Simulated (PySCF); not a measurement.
# SrO (SMILES [O][Sr]) at wB97M-V/def2-TZVPP (core potential)

What is the energy change on altering one bond length of SrO at wB97M-V/def2-TZVPP (core potential)? 

The calculation is run with PySCF 2.14.0.

4 further runs of the same task are left out: 4 set aside as unsound or not needed. Runs told in other sessions of the task aren't counted.

### 1 The molecule

SrO has 2 atoms, charge 0, and is taken as a singlet. SMILES: `[O][Sr]`. The shape comes from GFN2-xTB, which is rough for such elements, and wasn't checked as a minimum.

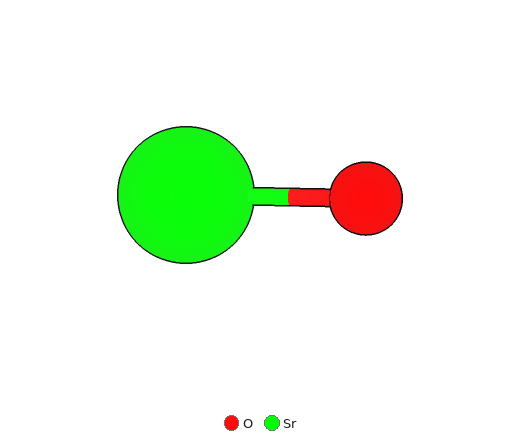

Viewed from a chosen angle; oxygen red, strontium green.

### 2 A single-point energy at wB97M-V/def2-TZVPP (core potential)

The input, calc.py:

```python
from pyscf import gto, dft

mol = gto.M(
    atom='''
O    0.000000   0.000000   0.000000
Sr   0.000000   0.000000   2.003170
''',
    verbose=4,
    max_memory=1860,
    ecp={'Sr': 'def2-svp'},
    charge=0,
    basis='def2-tzvpp',
    spin=0,
)

myscf = dft.RKS(mol, xc='wb97m-v')
myscf.grids.level = 5
myscf.conv_tol = 1e-10
myscf.nlcgrids.level = 1
myscf.kernel()
if not myscf.converged:
    myscf = myscf.newton().run(myscf.mo_coeff, myscf.mo_occ)

e_final = myscf.e_tot
print('Final energy', e_final)
```

Started as:

```sh
OMP_NUM_THREADS=1 python calc.py
```

Output:

```text
PySCF version 2.14.0

[INPUT] num. atoms = 2
[INPUT] num. electrons = 18
[INPUT] charge = 0
[INPUT] spin (= nelec alpha-beta = 2S) = 0
[INPUT] symmetry False subgroup None
[INPUT] Mole.unit = angstrom
[INPUT] Symbol           X                Y                Z      unit          X                Y                Z       unit  Magmom
[INPUT]  1 O      0.000000000000   0.000000000000   0.000000000000 AA    0.000000000000   0.000000000000   0.000000000000 Bohr   0.0
[INPUT]  2 Sr     0.000000000000   0.000000000000   2.003170000000 AA    0.000000000000   0.000000000000   3.785442680945 Bohr   0.0

nuclear repulsion = 21.1335916939651
number of shells = 25
number of NR pGTOs = 106
number of NR cGTOs = 71
basis = def2-tzvpp
ecp = {'Sr': 'def2-svp'}

******** <class 'pyscf.dft.rks.RKS'> ********
method = RKS
initial guess = minao
damping factor = 0
level_shift factor = 0
DIIS = <class 'pyscf.scf.diis.CDIIS'>
diis_start_cycle = 1
diis_space = 8
diis_damp = 0
SCF conv_tol = 1e-10
SCF conv_tol_grad = None
SCF max_cycles = 50
direct_scf = True
direct_scf_tol = 1e-13
XC library pyscf.dft.libxc version 7.0.0
    S. Lehtola, C. Steigemann, M. J.T. Oliveira, and M. A.L. Marques.,  SoftwareX 7, 1–5 (2018)
XC functionals = wb97m-v
radial grids:
    Treutler-Ahlrichs [JCP 102, 346 (1995); DOI:10.1063/1.469408] (M4) radial grids

becke partition: Becke, JCP 88, 2547 (1988); DOI:10.1063/1.454033
pruning grids: <function nwchem_prune>
grids dens level: 5
symmetrized grids: False
atomic radii adjust function: <function treutler_atomic_radii_adjust>
** Following is NLC and NLC Grids **
NLC functional = wb97m-v
radial grids:
    Treutler-Ahlrichs [JCP 102, 346 (1995); DOI:10.1063/1.469408] (M4) radial grids

becke partition: Becke, JCP 88, 2547 (1988); DOI:10.1063/1.454033
pruning grids: <function nwchem_prune>
grids dens level: 1
symmetrized grids: False
atomic radii adjust function: <function treutler_atomic_radii_adjust>
small_rho_cutoff = 0
Set gradient conv threshold to 1e-05
Initial guess from minao.
tot grids = 90304
tot grids = 13272
init E= -103.985494921021
  HOMO = -0.583848640633687  LUMO = -0.302058428719445  gap/eV = 7.66790
cycle= 1 E= -105.404351167411  delta_E= -1.42  |g|= 1.35  |ddm|= 2.68
  HOMO = -0.0137231826223296  LUMO = 0.0170598236453401  gap/eV = 0.83765
cycle= 2 E= -97.4000853676237  delta_E=    8  |g|= 2.89  |ddm|= 3.62
  HOMO = -0.501882193821081  LUMO = -0.0873511997753873  gap/eV = 11.27996
cycle= 3 E= -105.473399158668  delta_E= -8.07  |g|= 1.19  |ddm|= 3.59
  HOMO = -0.4364948757146  LUMO = -0.0891593781788949  gap/eV = 9.45148
cycle= 4 E= -105.611334163851  delta_E= -0.138  |g|= 0.948  |ddm|= 0.224
  HOMO = -0.223056300511955  LUMO = -0.0495367018047901  gap/eV = 4.72171
cycle= 5 E= -105.837056621796  delta_E= -0.226  |g|=  0.1  |ddm|= 0.661
  HOMO = -0.232728879652551  LUMO = -0.0413862350212071  gap/eV = 5.20670
cycle= 6 E= -105.840426521769  delta_E= -0.00337  |g|= 0.0291  |ddm|= 0.166
  HOMO = -0.233536055863901  LUMO = -0.0393106037673974  gap/eV = 5.28514
cycle= 7 E= -105.840969226896  delta_E= -0.000543  |g|= 0.0295  |ddm|= 0.0712
  HOMO = -0.238909090465648  LUMO = -0.0385876307383057  gap/eV = 5.45102
cycle= 8 E= -105.841513483001  delta_E= -0.000544  |g|= 0.0095  |ddm|= 0.0594
  HOMO = -0.241684631482713  LUMO = -0.0381164160028504  gap/eV = 5.53937
cycle= 9 E= -105.841765622319  delta_E= -0.000252  |g|= 0.00379  |ddm|= 0.0592
  HOMO = -0.242188373082887  LUMO = -0.0376233059007056  gap/eV = 5.56650
cycle= 10 E= -105.841830797655  delta_E= -6.52e-05  |g|= 0.00306  |ddm|= 0.0405
  HOMO = -0.241453493753839  LUMO = -0.037403338749133  gap/eV = 5.55249
cycle= 11 E= -105.841836332586  delta_E= -5.53e-06  |g|= 0.000378  |ddm|= 0.0127
  HOMO = -0.241420275309002  LUMO = -0.0374143964472786  gap/eV = 5.55128
cycle= 12 E= -105.841836424906  delta_E= -9.23e-08  |g|= 0.000146  |ddm|= 0.00086
  HOMO = -0.241458301150162  LUMO = -0.0374030955537989  gap/eV = 5.55262
cycle= 13 E= -105.841836436919  delta_E= -1.2e-08  |g|= 5e-05  |ddm|= 0.000261
  HOMO = -0.24146430191324  LUMO = -0.037396882539273  gap/eV = 5.55296
cycle= 14 E= -105.841836439524  delta_E= -2.6e-09  |g|= 1.56e-05  |ddm|= 0.000246
  HOMO = -0.241458731389001  LUMO = -0.0373962177291638  gap/eV = 5.55282
cycle= 15 E= -105.841836439695  delta_E= -1.71e-10  |g|= 4.78e-06  |ddm|= 4.24e-05
  HOMO = -0.241458543790964  LUMO = -0.0373961535395289  gap/eV = 5.55282
cycle= 16 E= -105.841836439703  delta_E= -7.82e-12  |g|= 9.23e-07  |ddm|= 7.19e-06
  HOMO = -0.241458478083902  LUMO = -0.0373961760254709  gap/eV = 5.55282
Extra cycle  E= -105.841836439704  delta_E= -5.12e-13  |g|= 7.8e-07  |ddm|= 2.59e-06
converged SCF energy = -105.841836439704
Final energy -105.84183643970363
```

Wall time 26 s (1 thread of Arm Neoverse V1, shared host); peak memory 0.37 GiB.

### 3 The distorted shape

The input, calc.py:

```python
from pyscf import gto, dft

molecule = gto.M(
    atom='''
O      0.000000     0.000000    -0.567730
Sr     0.000000     0.000000     3.785443
''',
    verbose=3,
    basis='def2-tzvpp',
    max_memory=1860,
    unit='bohr',
    ecp={'Sr': 'def2-svp'},
)

calc0 = dft.RKS(molecule)
calc0.xc = 'wb97m-v'
calc0.grids.level = 5
calc0.nlcgrids.level = 1
calc0.conv_tol = 1e-10
calc0.kernel()
if not calc0.converged:
    calc0 = calc0.newton().run(calc0.mo_coeff, calc0.mo_occ)

e_final = calc0.e_tot
print('Final energy', e_final)
```

Started as:

```sh
OMP_NUM_THREADS=1 python calc.py
```

Output:

```text
converged SCF energy = -105.803569574083
Final energy -105.80356957408252
```

Wall time 28 s (1 thread of Arm Neoverse V1, shared host); peak memory 0.37 GiB.

### 4 Results

At wB97M-V/def2-TZVPP (core potential):

| quantity | value |
| --- | --- |
| first shape: total energy | -105.84184 Eh |
| first shape: dipole moment | 10.36 D |
| first shape: HOMO energy | -6.57 eV |
| first shape: LUMO energy | -1.02 eV |
| first shape: HOMO–LUMO gap | 5.55 eV |
| distorted shape: total energy | -105.80357 Eh |
| distorted shape: dipole moment | 11.82 D |
| distorted shape: HOMO energy | -6.33 eV |
| distorted shape: LUMO energy | -1.27 eV |
| distorted shape: HOMO–LUMO gap | 5.06 eV |
| energy change with the O1–Sr2 bond stretched from 2.003 to 2.304 Å | 1.041 eV |

**Reading.** With the O1–Sr2 bond stretched from 2.003 to 2.304 Å the energy rises by 1.04 eV (24 kcal/mol). The first shape isn't relaxed at this level, so the change isn't measured from a minimum.
